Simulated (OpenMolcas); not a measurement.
**H2Se (hydrogen selenide): r2SCANh/ANO-RCC-VDZP (DKH2)**

What is the vertical electron affinity of H2Se (hydrogen selenide) at r2SCANh/ANO-RCC-VDZP (DKH2)? 

The results are computed with OpenMolcas 26.06.

**Experimental background.**

NIST CCCBDB quotes, for the gas: dipole moment 0.63 D.

How close the calculation comes is told below.

### 1 Starting point

H2Se has 3 atoms, charge 0, and is taken as a singlet. As SMILES, `[SeH2]`. The coordinates come from a PBE0-D4/def2-TZVP relaxation.

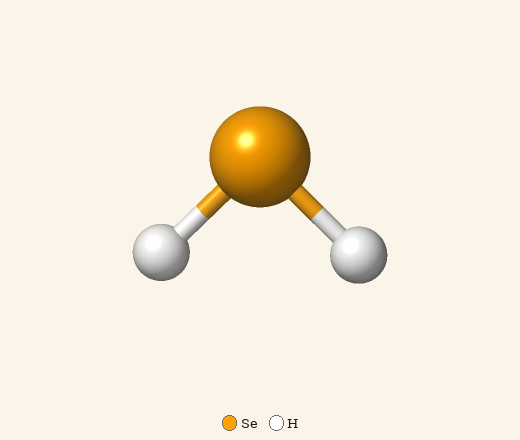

Viewed from a chosen angle; selenium orange, hydrogen white.

### 2 Energy and forces at r2SCANh/ANO-RCC-VDZP (DKH2)

File coord.xyz:

```xyz
3

Se     0.560660    -0.274700     0.280190
H      0.045430     1.091880     0.143880
H     -0.606090    -0.817190    -0.424060
```

File job.inp:

```
* H2Se Kohn-Sham DFT
>>> EXPORT MOLCAS_PRINT=2
&GATEWAY
Coord=coord.xyz
Basis=ANO-RCC-VDZP
Group=NoSym
&SEWARD
Relativistic=R02O02
Expert
&SCF
KSDFT=HYB_MGGA_XC_R2SCANH
PrOrbitals=1 1
&ALASKA
```

Command:

```console
export MOLCAS_MEM=1860
pymolcas job.inp > job.log
```

Output:

```text
--- Start Module: gateway ---
[...]
--- Stop Module: gateway /rc=_RC_ALL_IS_WELL_ ---
[...]
 ###    WARNING:  EXPERT option is ON!                                       ###
 ###############################################################################
               SEWARD will generate:
[...]
      Basis functions           37
[...]
--- Start Module: scf ---
[...]
       Convergence after   9 Iterations
[...]
::    Total KS-DFT energy                           -2430.9482399370
[...]
      Total spin, S                                     0.0000000000
[...]
      Total electronic charge=   36.000000
      Total            charge=   -0.000000
[...]
      Dipole Moment (debye):
      Origin of the operator (angstrom)=    0.5400   -0.2646    0.2699
                   X= -5.9600E-01               Y=  2.9201E-01               Z= -2.9785E-01           Total=  7.2746E-01
      Quadrupole Moment (debye*angstrom):
[...]
--- Stop Module: scf /rc=_RC_ALL_IS_WELL_ ---
[...]
--- Start Module: alaska ---
[...]
 *              Molecular gradients               *
 **************************************************
  Irreducible representation: a
 ------------------------------------------------------------------------------------------
                              X                       Y                       Z
 ------------------------------------------------------------------------------------------
  SE1              -2.94261610994795E-03    1.43667629019539E-03   -1.47110667044092E-03
  H2                1.22525649622940E-03   -1.43276983097707E-03    5.21778057574251E-04
  H3                1.71735961368213E-03   -3.90645917258681E-06    9.49328612850131E-04
 ------------------------------------------------------------------------------------------
--- Stop Module: alaska /rc=_RC_ALL_IS_WELL_ ---
[...]
```

Wall time 7.5 s (1 thread of Arm Neoverse V1, shared host); peak memory 0.41 GiB.

### 3 The doublet anion

coord.xyz is that of step 2.

File job.input:

```
>>> EXPORT MOLCAS_PRINT=2

&GATEWAY
 Coord=coord.xyz
 Basis=ANO-RCC-VDZP
 Group=NoSym

&SEWARD
 Relativistic=R02O02
 Expert

&SCF
 UHF
 Charge=-1
 Spin=2
 KSDFT=HYB_MGGA_XC_R2SCANH
 PrOrbitals=1 1

&ALASKA
```

Command:

```console
export MOLCAS_MEM=1860
pymolcas job.input > job.log
```

Output:

```text
--- Start Module: gateway ---
[...]
--- Stop Module: gateway /rc=_RC_ALL_IS_WELL_ ---
[...]
 ###    WARNING:  EXPERT option is ON!                                       ###
 ###############################################################################
               SEWARD will generate:
[...]
      Basis functions           37
[...]
--- Start Module: scf ---
[...]
       Convergence after  14 Iterations
[...]
::    Total KS-DFT energy                           -2430.9014423973
[...]
      Total spin, S                                     0.5013259706
[...]
      Total electronic charge=   37.000000
      Total            charge=   -1.000000
[...]
      Dipole Moment (debye):
      Origin of the operator (angstrom)=    0.5400   -0.2646    0.2699
                   X=  1.1344E+00               Y= -5.5582E-01               Z=  5.6691E-01           Total=  1.3846E+00
      Center of Charge (angstrom)
[...]
--- Stop Module: scf /rc=_RC_ALL_IS_WELL_ ---
[...]
--- Start Module: alaska ---
[...]
 *              Molecular gradients               *
 **************************************************
  Irreducible representation: a
 ------------------------------------------------------------------------------------------
                              X                       Y                       Z
 ------------------------------------------------------------------------------------------
  SE1              -1.27636414173371E-01    6.25278733504766E-02   -6.37864341204422E-02
  H2                3.36756661644864E-02   -1.19576688497520E-01    5.61861861102453E-03
  H3                9.39607480088682E-02    5.70488151470667E-02    5.81678155094072E-02
 ------------------------------------------------------------------------------------------
--- Stop Module: alaska /rc=_RC_ALL_IS_WELL_ ---
[...]
```

Wall time 9.3 s (1 thread of Arm Neoverse V1, shared host); peak memory 0.41 GiB.

### 4 Results

Level: r2SCANh/ANO-RCC-VDZP (DKH2).

| quantity | value |
| --- | --- |
| singlet H2Se: total energy | -2430.94824 Eh |
| singlet H2Se: dipole moment | 0.73 D |
| singlet H2Se: HOMO energy | -6.56 eV |
| singlet H2Se: LUMO energy | -0.13 eV |
| singlet H2Se: HOMO–LUMO gap | 6.43 eV |
| singlet H2Se: largest force on an atom | 0.185 eV/Å |
| doublet anion: total energy | -2430.90144 Eh |
| doublet anion: HOMO energy (highest over α and β) | 2.90 eV |
| doublet anion: LUMO energy (lowest over α and β) | 4.63 eV |
| doublet anion: ⟨S²⟩ | 0.753 |
| vertical electron affinity (to the doublet anion) | -1.273 eV |

What this shows: This program's gradients are faulty for this kind of reference, so any forces in the log (doublet anion) can't be trusted; the energy can. The anion lies 1.27 eV (123 kJ/mol) above the neutral: the electron isn't bound at this level, and such a value depends on the basis. Without diffuse functions anions come out too high. At r2SCANh/ANO-RCC-VDZP: The measured dipole moment is 0.63 D (NIST CCCBDB); the computed value is 0.10 D (15 %) too high. The HOMO (doublet anion) lies at positive energy, 2.90 eV; only total energies tell whether the electron is bound.
